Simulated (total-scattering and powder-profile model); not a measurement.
# Ca₅Zn₃: the same powder, randomly packed and textured

Ca₅Zn₃ in the tetragonal space group I4/mcm, with a = 7.862 Å and c = 15.265 Å (computed by DFT). The lines were simulated for X-rays of 0.4959 Å, once for crystallites that point in all directions alike and once for a sample with a preferred orientation. Lines that stand closer than their width are drawn as one, and each pattern is scaled to its own strongest.

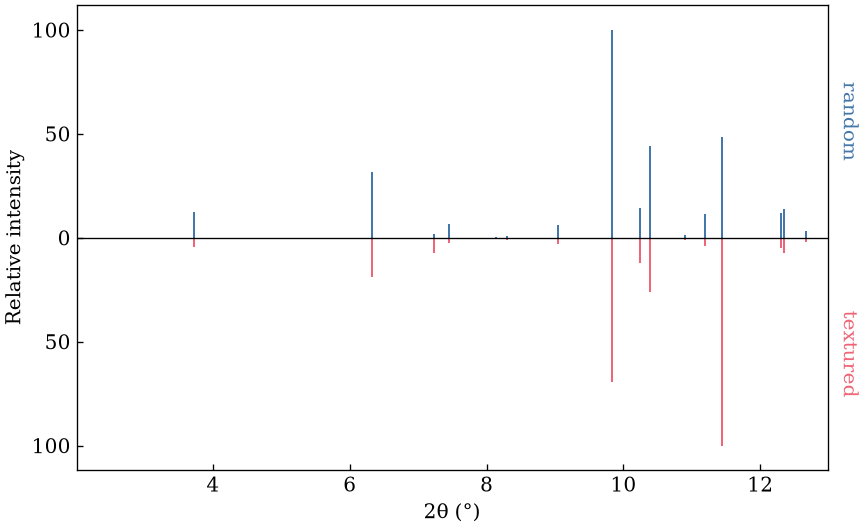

(310) at 11.4° changes most, from 48 % to 100 % of the strongest peak. The texture follows the March–Dollase function with parameter 0.5, under 1: crystallites lie mostly with (010) planes parallel to the sample's surface, as plates do, and reflections of planes near to them gain. Positions don't change, so such a pattern still fits the lattice but not the intensities that the structure alone would give. The structure is taken as given: this run doesn't tell whether it is the form that the compound takes at room conditions.
